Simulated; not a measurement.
# Electron bands of SrMoO₃

SrMoO₃ (space group Pm3̄m, No. 221); a = 3.953 Å. These bands were taken from an r²SCAN calculation by the program (a plane-wave cutoff of 500 eV and 8 × 8 × 8 k-points). Dots are the computed points. Zero is the Fermi level.

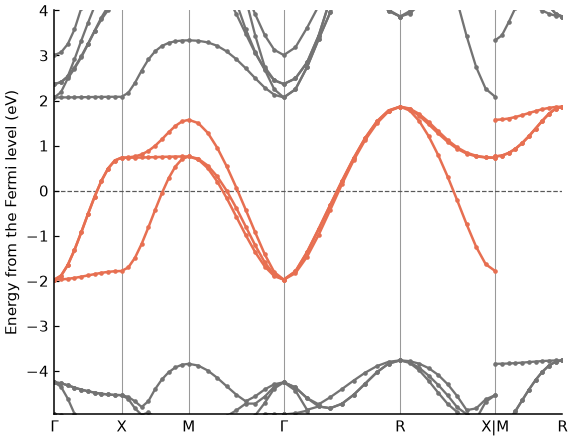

Three bands cross the Fermi level on these lines, so there is no gap. The lowest of them runs from −1.97 eV at Γ to 1.86 eV at R. The run leaves out spin–orbit coupling, which splits some of these bands by up to a few tenths of an eV.

Run time: 75 s on 4 threads of Intel Xeon at 2.50GHz (Skylake/Cascade Lake), shared host (SCF, optical response and bands, r2SCAN, SrMoO3, 5 atoms, k-mesh 8×8×8, cutoff 500 eV, dense mesh 10×10×10).
